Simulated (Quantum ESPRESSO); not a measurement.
# The (111) face of fcc Sr (6-atom slab): surface electronic structure, part 4 of 4

Wanted: the bands by layer, the work function or ionisation potential, and valence spectra of the (111) face of fcc Sr (6-atom slab).

Quantum ESPRESSO 7.5; DFT, PBEsol, plane waves, ultrasoft GBRV pseudopotentials, scalar-relativistic.

So far, work function, upper face (eV): step 4 (planar potential and vacuum level) 2.60.

## Step 6: Other settings: self-consistent run: degauss = 0.00735, mixing_beta = 0.7 and mixing_mode = "TF"

This step: DFT, PBEsol, plane waves, ultrasoft GBRV pseudopotentials, scalar-relativistic; changed: degauss = 0.00735, mixing_beta = 0.7, mixing_mode = "TF" (Quantum ESPRESSO 7.5).

Some settings are changed to see whether the read-outs move.

Contents of scf.in:

```
&control
  calculation = 'scf'
  prefix = 'pes'
  outdir = './tmp'
  pseudo_dir = './pp'
  tprnfor = .true.
/
&system
  ibrav = 0
  nat = 6
  ntyp = 1
  ecutwfc = 40.0
  ecutrho = 200.0
  occupations = 'smearing'
  nbnd = 48
  smearing = 'fd'
  degauss = 0.00735
/
&electrons
  conv_thr = 3.6e-08
  mixing_beta = 0.7
  electron_maxstep = 120
  mixing_mode = 'TF'
  mixing_ndim = 4
/
ATOMIC_SPECIES
Sr 87.6200 sr_pbesol_v1.uspp.F.UPF
CELL_PARAMETERS angstrom
 4.302532440 0.000000000 0.000000000
 2.151266220 3.726100660 0.000000000
 0.000000000 0.000000000 30.565014080
ATOMIC_POSITIONS crystal
Sr 0.000000000 0.000000000 0.775954080
Sr 0.333333330 0.333333330 0.667888750
Sr 0.666666670 0.666666670 0.557467710
Sr 1.000000000 0.000000000 0.442532290
Sr 0.333333330 0.333333330 0.332111250
Sr 0.666666670 0.666666670 0.224045920
K_POINTS automatic
12 12 1 0 0 0
```

Started as:

```bash
OMP_NUM_THREADS=1 mpirun -n 4 pw.x -nk 4 -in scf.in > scf.out
```

The program printed:

```text
[banner, memory and clock lines left out]
Program PWSCF v.7.5 starts

          URL

     Message from routine setup:
     using ibrav=0 with symmetry is DISCOURAGED, use correct ibrav instead

     G-vector sticks info

     bravais-lattice index     =            0
     lattice parameter (alat)  =       8.1306  a.u.
     unit-cell volume          =    3306.7392 (a.u.)^3
     number of atoms/cell      =            6
     number of atomic types    =            1
     number of electrons       =        60.00
     number of Kohn-Sham states=           48
     kinetic-energy cutoff     =      40.0000  Ry
     charge density cutoff     =     200.0000  Ry
     scf convergence threshold =      3.6E-08
     mixing beta               =       0.7000
     number of iterations used =            4  TF        mixing
     Exchange-correlation= SLA  PW   PSX  PSC
                           (   1   4  10   8   0   0   0)

     celldm(1)=   8.130608  celldm(2)=   0.000000  celldm(3)=   0.000000
     celldm(4)=   0.000000  celldm(5)=   0.000000  celldm(6)=   0.000000

     crystal axes: (cart. coord. in units of alat)
               a(1) = (   1.000000   0.000000   0.000000 )
               a(2) = (   0.500000   0.866025   0.000000 )
               a(3) = (   0.000000   0.000000   7.103959 )

     reciprocal axes: (cart. coord. in units 2 pi/alat)
               b(1) = (  1.000000 -0.577351  0.000000 )
               b(2) = (  0.000000  1.154701  0.000000 )
               b(3) = (  0.000000  0.000000  0.140767 )

     PseudoPot. # 1 for Sr read from file:
     ./pp/sr_pbesol_v1.uspp.F.UPF
     Pseudo is Ultrasoft + core correction, Zval = 10.0
     Generated by new atomic code, or converted to UPF format
     Using radial grid of  883 points,  6 beta functions with:
                l(1) =   0
                l(2) =   0
                l(3) =   1
                l(4) =   1
                l(5) =   2
                l(6) =   2
     Q(r) pseudized with  6 coefficients,  rinner =    1.400   1.400   1.400
                                                       1.400   1.400

     atomic species   valence    mass     pseudopotential
     Sr               10.00    87.62000     Sr( 1.00)

     12 Sym. Ops., with inversion, found ( 6 have fractional translation)

   Cartesian axes

     site n.     atom                  positions (alat units)
         1        Sr     tau(   1) = (   0.0000000   0.0000000   5.5123460  )
         2        Sr     tau(   2) = (   0.5000000   0.2886750   4.7446543  )
         3        Sr     tau(   3) = (   1.0000000   0.5773500   3.9602278  )
         4        Sr     tau(   4) = (   1.0000000   0.0000000   3.1437312  )
         5        Sr     tau(   5) = (   0.5000000   0.2886750   2.3593047  )
         6        Sr     tau(   6) = (   1.0000000   0.5773500   1.5916130  )

     number of k points=    19  Fermi-Dirac smearing, width (Ry)=  0.0073
                       cart. coord. in units 2pi/alat
        k(    1) = (   0.0000000   0.0000000   0.0000000), wk =   0.0138889
        k(    2) = (   0.0000000   0.0962251   0.0000000), wk =   0.0833333
        k(    3) = (   0.0000000   0.1924502   0.0000000), wk =   0.0833333
        k(    4) = (   0.0000000   0.2886753   0.0000000), wk =   0.0833333
        k(    5) = (   0.0000000   0.3849004   0.0000000), wk =   0.0833333
        k(    6) = (   0.0000000   0.4811254   0.0000000), wk =   0.0833333
        k(    7) = (   0.0000000  -0.5773505   0.0000000), wk =   0.0416667
        k(    8) = (   0.0833333   0.1443376   0.0000000), wk =   0.0833333
        k(    9) = (   0.0833333   0.2405627   0.0000000), wk =   0.1666667
        k(   10) = (   0.0833333   0.3367878   0.0000000), wk =   0.1666667
        k(   11) = (   0.0833333   0.4330129   0.0000000), wk =   0.1666667
        k(   12) = (   0.0833333  -0.6254631   0.0000000), wk =   0.1666667
        k(   13) = (   0.1666667   0.2886753   0.0000000), wk =   0.0833333
        k(   14) = (   0.1666667   0.3849004   0.0000000), wk =   0.1666667
        k(   15) = (   0.1666667  -0.6735756   0.0000000), wk =   0.1666667
        k(   16) = (   0.1666667  -0.5773505   0.0000000), wk =   0.0833333
        k(   17) = (   0.2500000  -0.7216882   0.0000000), wk =   0.0833333
        k(   18) = (   0.2500000  -0.6254631   0.0000000), wk =   0.1666667
        k(   19) = (   0.3333333  -0.5773505   0.0000000), wk =   0.0277778

     Dense  grid:   157953 G-vectors     FFT dimensions: (  45,  45, 270)

     Smooth grid:   113153 G-vectors     FFT dimensions: (  36,  36, 240)

     Check: negative core charge=   -0.000001

     Initial potential from superposition of free atoms

     starting charge      59.8154, renormalised to      60.0000

     negative rho (up, down):  3.857E-01 0.000E+00
     Starting wfcs are   78 randomized atomic wfcs

     per-process dynamical memory:   166.5 Mb

     Self-consistent Calculation

     iteration #  1     ecut=    40.00 Ry     beta= 0.70
     Davidson diagonalization with overlap
     ethr =  1.00E-02,  avg # of iterations =  2.0

     negative rho (up, down):  3.878E-01 0.000E+00

     total energy              =    -420.33034693 Ry
     estimated scf accuracy    <       0.79017469 Ry

     iteration #  2     ecut=    40.00 Ry     beta= 0.70
     Davidson diagonalization with overlap
     ethr =  1.32E-03,  avg # of iterations =  1.0

     negative rho (up, down):  3.992E-01 0.000E+00

     total energy              =    -420.28930164 Ry
     estimated scf accuracy    <       0.36004013 Ry

     iteration #  3     ecut=    40.00 Ry     beta= 0.70
     Davidson diagonalization with overlap
     ethr =  6.00E-04,  avg # of iterations =  1.5

     negative rho (up, down):  4.049E-01 0.000E+00

     total energy              =    -420.30563343 Ry
     estimated scf accuracy    <       0.02454859 Ry

     iteration #  4     ecut=    40.00 Ry     beta= 0.70
     Davidson diagonalization with overlap
     ethr =  4.09E-05,  avg # of iterations =  5.2

     negative rho (up, down):  4.049E-01 0.000E+00

     total energy              =    -420.30879186 Ry
     estimated scf accuracy    <       0.04905663 Ry

     iteration #  5     ecut=    40.00 Ry     beta= 0.70
     Davidson diagonalization with overlap
     ethr =  4.09E-05,  avg # of iterations =  1.0

     negative rho (up, down):  4.037E-01 0.000E+00

     total energy              =    -420.30884888 Ry
     estimated scf accuracy    <       0.04907045 Ry

     iteration #  6     ecut=    40.00 Ry     beta= 0.70
     Davidson diagonalization with overlap
     ethr =  4.09E-05,  avg # of iterations =  1.0

[...]
ethr =  4.09E-05,  avg # of iterations =  2.3

     negative rho (up, down):  4.028E-01 0.000E+00

     total energy              =    -420.30412647 Ry
     estimated scf accuracy    <       0.00489721 Ry

     iteration # 11     ecut=    40.00 Ry     beta= 0.70
     Davidson diagonalization with overlap
     ethr =  8.16E-06,  avg # of iterations =  4.5

     negative rho (up, down):  4.009E-01 0.000E+00

     total energy              =    -420.30463439 Ry
     estimated scf accuracy    <       0.00219379 Ry

     iteration # 12     ecut=    40.00 Ry     beta= 0.70
     Davidson diagonalization with overlap
     ethr =  3.66E-06,  avg # of iterations =  3.4

     negative rho (up, down):  3.992E-01 0.000E+00

     total energy              =    -420.30482590 Ry
     estimated scf accuracy    <       0.00136892 Ry

     iteration # 13     ecut=    40.00 Ry     beta= 0.70
     Davidson diagonalization with overlap
     ethr =  2.28E-06,  avg # of iterations =  3.6

     negative rho (up, down):  4.013E-01 0.000E+00

     total energy              =    -420.30486777 Ry
     estimated scf accuracy    <       0.00091768 Ry

     iteration # 14     ecut=    40.00 Ry     beta= 0.70
     Davidson diagonalization with overlap
     ethr =  1.53E-06,  avg # of iterations =  5.1

     negative rho (up, down):  3.995E-01 0.000E+00

     total energy              =    -420.30533985 Ry
     estimated scf accuracy    <       0.00029604 Ry

     iteration # 15     ecut=    40.00 Ry     beta= 0.70
     Davidson diagonalization with overlap
     ethr =  4.93E-07,  avg # of iterations =  5.3

     negative rho (up, down):  4.005E-01 0.000E+00

     total energy              =    -420.30541329 Ry
     estimated scf accuracy    <       0.00011593 Ry

     iteration # 16     ecut=    40.00 Ry     beta= 0.70
     Davidson diagonalization with overlap
     ethr =  1.93E-07,  avg # of iterations =  3.6

     negative rho (up, down):  4.005E-01 0.000E+00

     total energy              =    -420.30547088 Ry
     estimated scf accuracy    <       0.00000834 Ry

     iteration # 17     ecut=    40.00 Ry     beta= 0.70
     Davidson diagonalization with overlap
     ethr =  1.39E-08,  avg # of iterations =  5.2

     negative rho (up, down):  4.003E-01 0.000E+00

     total energy              =    -420.30549620 Ry
     estimated scf accuracy    <       0.00000191 Ry

     iteration # 18     ecut=    40.00 Ry     beta= 0.70
     Davidson diagonalization with overlap
     ethr =  3.19E-09,  avg # of iterations =  4.1

     negative rho (up, down):  4.003E-01 0.000E+00

     total energy              =    -420.30550810 Ry
     estimated scf accuracy    <       0.00000058 Ry

     iteration # 19     ecut=    40.00 Ry     beta= 0.70
     Davidson diagonalization with overlap
     ethr =  9.64E-10,  avg # of iterations =  4.7

     negative rho (up, down):  4.003E-01 0.000E+00

     total energy              =    -420.30550927 Ry
     estimated scf accuracy    <       0.00000020 Ry

     iteration # 20     ecut=    40.00 Ry     beta= 0.70
     Davidson diagonalization with overlap
     ethr =  3.39E-10,  avg # of iterations =  2.6

     negative rho (up, down):  4.003E-01 0.000E+00

     End of self-consistent calculation

          k = 0.0000 0.0000 0.0000 ( 14127 PWs)   bands (ev):

   -34.2325 -34.2325 -33.9139 -33.9077 -33.8151 -33.8151 -16.2991 -16.2991
   -16.1240 -16.1240 -16.1240 -16.1240 -15.9928 -15.9203 -15.8413 -15.8413
   -15.8288 -15.8288 -15.8145 -15.7958 -15.7410 -15.7409 -15.7408 -15.7408
    -0.9663  -0.7438  -0.3205   0.2009   0.8209   1.3261   2.7970   2.9398
     3.1943   3.6657   4.0829   4.6618   4.7365   4.7365   4.7715   4.7720
     4.9123   4.9123   4.9139   4.9145   4.9365   5.0232   5.0233   5.1640

          k = 0.0000 0.0962 0.0000 ( 14101 PWs)   bands (ev):

   -34.2320 -34.2320 -33.9133 -33.9072 -33.8145 -33.8145 -16.2975 -16.2975
   -16.1337 -16.1337 -16.1262 -16.1262 -15.9896 -15.9202 -15.8498 -15.8440
   -15.8421 -15.8308 -15.8102 -15.7967 -15.7500 -15.7496 -15.7431 -15.7430
    -0.8689  -0.6479  -0.2274   0.2921   0.9111   1.4220   2.8008   2.9660
     3.2139   3.6587   4.0466   4.5227   4.5638   4.6092   4.6932   4.7855
     4.8155   4.8465   4.8615   4.9559   4.9920   5.0381   5.0782   5.1177

          k = 0.0000 0.1925 0.0000 ( 14072 PWs)   bands (ev):

   -34.2304 -34.2304 -33.9114 -33.9059 -33.8130 -33.8130 -16.2932 -16.2932
   -16.1598 -16.1598 -16.1324 -16.1324 -15.9809 -15.9224 -15.8745 -15.8665
   -15.8513 -15.8364 -15.8073 -15.7997 -15.7745 -15.7721 -15.7490 -15.7488
    -0.5843  -0.3689   0.0423   0.5544   1.1675   1.6924   2.8039   3.0333
[...]
k = 0.0000 0.2887 0.0000 ( 14128 PWs)   bands (ev):

[...]
k = 0.0000 0.3849 0.0000 ( 14128 PWs)   bands (ev):

[...]
k = 0.0000 0.4811 0.0000 ( 14152 PWs)   bands (ev):

[...]
k = 0.0000-0.5774 0.0000 ( 14162 PWs)   bands (ev):

[...]
k = 0.0833 0.1443 0.0000 ( 14087 PWs)   bands (ev):

[...]
k = 0.0833 0.2406 0.0000 ( 14099 PWs)   bands (ev):

[...]
k = 0.0833 0.3368 0.0000 ( 14124 PWs)   bands (ev):

[...]
k = 0.0833 0.4330 0.0000 ( 14148 PWs)   bands (ev):

[...]
k = 0.0833-0.6255 0.0000 ( 14157 PWs)   bands (ev):

[...]
k = 0.1667 0.2887 0.0000 ( 14110 PWs)   bands (ev):

[...]
k = 0.1667 0.3849 0.0000 ( 14127 PWs)   bands (ev):

[...]
k = 0.1667-0.6736 0.0000 ( 14139 PWs)   bands (ev):

[...]
k = 0.1667-0.5774 0.0000 ( 14112 PWs)   bands (ev):

[...]
k = 0.2500-0.7217 0.0000 ( 14126 PWs)   bands (ev):

[...]
k = 0.2500-0.6255 0.0000 ( 14126 PWs)   bands (ev):

[...]
2.9246   3.0130   3.1643   3.2153   3.3870   3.4302   3.4872   3.5428
     3.7741   4.0260   4.0583   5.1626   5.2092   5.3711   5.5665   5.6602

          k = 0.3333-0.5774 0.0000 ( 14088 PWs)   bands (ev):

   -34.2232 -34.2232 -33.9012 -33.9012 -33.8059 -33.8059 -16.2728 -16.2728
   -16.2238 -16.2238 -16.2202 -16.2202 -15.9537 -15.9525 -15.9525 -15.9289
   -15.9033 -15.9033 -15.8334 -15.8334 -15.8227 -15.8227 -15.8093 -15.8072
     2.3738   2.4281   2.4281   2.4351   2.5450   2.5450   2.7199   2.7199
     2.7412   2.9641   2.9641   3.1803   3.3152   3.4837   3.4837   3.6144
     3.6144   3.8452   3.8880   5.1642   5.1643   5.4943   5.6463   5.6473

     the Fermi energy is     2.6113 ev

!    total energy              =    -420.30550998 Ry
     estimated scf accuracy    <       0.00000002 Ry
     smearing contrib. (-TS)   =      -0.01924892 Ry
     internal energy E=F+TS    =    -420.28626106 Ry

     The total energy is F=E-TS. E is the sum of the following terms:
     one-electron contribution =   -1040.17160967 Ry
     hartree contribution      =     520.34771016 Ry
     xc contribution           =    -107.93060485 Ry
     ewald contribution        =     207.46824329 Ry

     convergence has been achieved in  20 iterations

     negative rho (up, down):  4.003E-01 0.000E+00

     Forces acting on atoms (cartesian axes, Ry/au):

     atom    1 type  1   force =    -0.00000000    0.00000000    0.00050136
     atom    2 type  1   force =     0.00000000    0.00000000    0.00006307
     atom    3 type  1   force =     0.00000000    0.00000000   -0.00400807
     atom    4 type  1   force =    -0.00000000    0.00000000    0.00400807
     atom    5 type  1   force =     0.00000000   -0.00000000   -0.00006307
     atom    6 type  1   force =     0.00000000   -0.00000000   -0.00050136

     Total force =     0.005713     Total SCF correction =     0.000257

     XML data file, charge density, pseudopotentials, collected wavefunctions

                                        0.00s GPU  (     468 calls)
```

The job ended after 1.9 min (4 MPI ranks of Intel Xeon Platinum 8488C (Sapphire Rapids), shared host; 7.6 min of CPU time).

Numbers from this step:

```yaml
free_energy: -5718.5478 eV
fermi_energy: 2.611 eV
```

Against step 3 (now smearing width 0.1 eV and other mixing), the free energy moves by -16.2 meV an atom.

## Step 7: Other settings: planar potential: degauss = 0.00735, mixing_beta = 0.7 and mixing_mode = "TF"

pp.x writes the bare plus Hartree potential and average.x takes its planar mean, whose flat part in the vacuum is the vacuum level.

Contents of pp.in:

```
&inputpp
  prefix = 'pes'
  outdir = './tmp'
  filplot = 'v.dat'
  plot_num = 11
/
```

Contents of average.in:

```
1
v.dat
1.0
400
3
3.779
```

Started as:

```bash
OMP_NUM_THREADS=1 pp.x -in pp.in > pp.out
OMP_NUM_THREADS=1 average.x < average.in > average.out
```

The program printed:

```text
[banner, memory and clock lines left out]
Program POST-PROC v.7.5 starts

          URL

     ./tmp/pes.save/

     IMPORTANT: XC functional enforced from input :
     Exchange-correlation= PBESOL
                           (   1   4  10   8   0   0   0)
     Any further DFT definition will be discarded
     Please, verify this is what you really want

     G-vector sticks info

     Check: negative core charge=   -0.000001

     negative rho (up, down):  4.003E-01 0.000E+00

     Calling punch_plot, plot_num =  11
     Writing data to file  v.dat
     Message from routine chdens:
     namelist plot not found or invalid, exiting
```

Wall time 3.8 s (1 MPI rank).

Numbers from this step:

```yaml
work_function_upper_face: 2.676 eV
work_function_lower_face: 2.676 eV
```

The planar mean, electrostatic potential oscillates, so the rows of the table below give means over windows of 3.4 Å about each position, cut where the curve ends. Its maxima inside the range that stand out by 2 % of the span (Å: eV): 8.5: 1.40, 11.8: 1.50, 15.3: 1.75, 18.7: 1.50, 22.1: 1.40. Its minima: 6.9: -14.7, 10.2: -14.6, 13.5: -14.7, 17.0: -14.7, 20.4: -14.6, 23.7: -14.7.

From the Fermi level. The planar mean, electrostatic potential by z; means over each step:

```tsv
z (Å)	planar mean, electrostatic potential (eV)
1.70	2.67
5.10	-0.880
8.50	-4.57
11.90	-4.22
15.30	-3.54
18.70	-4.21
22.10	-4.57
25.50	-0.705
28.90	2.67
```

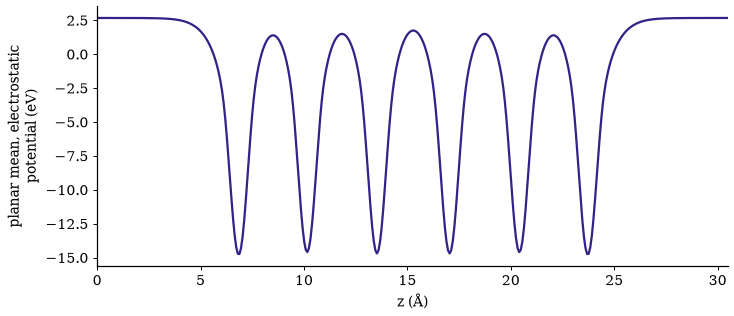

Planar mean, electrostatic potential against z.

## Step 8: What came out

```json
{
 "work function": "2.60 eV",
 "states held at the top": "0.29 eV at Γ (37 % on each face); 0.60 eV at M (49 % on each face); 1.19 eV at K (40 % on each face); 1.24 eV at K (37 % on each face)"
}
```

What this shows: The Fermi level of the (111) face of fcc Sr (6-atom slab) lies 2.60 eV below the vacuum. 6 levels of weight over 0.3 between −3.0 and 2.6 eV at the labelled points keep to the outer layers (over 36 % in the top region, under 6 % in the middle), as surface states do (in so thin a slab a quantum-well level with a node in the middle can look the same); of these the nearest to the zero is at 0.29 eV (Γ), an empty state that only inverse or two-photon photoemission would see. Small or evenly spaced maxima in the DOS and spectra can be ripples of the k-mesh or the slab's few quantum-well levels.

[Logs are printed without paths, hosts, clocks, repeated set-up lines and the standing remarks that a program may print on its own settings, such as how far it seeks lower states.]

[Hosts, paths, dates, database ids (printed as entryN), source tags and the programs' standing remarks are cut or masked in the printed files.]

[Maps of the electrostatic potential energy from the unnamed code leave out the sawtooth potential of an applied field or a dipole correction, so their vacuum need not be flat; work functions include it.]
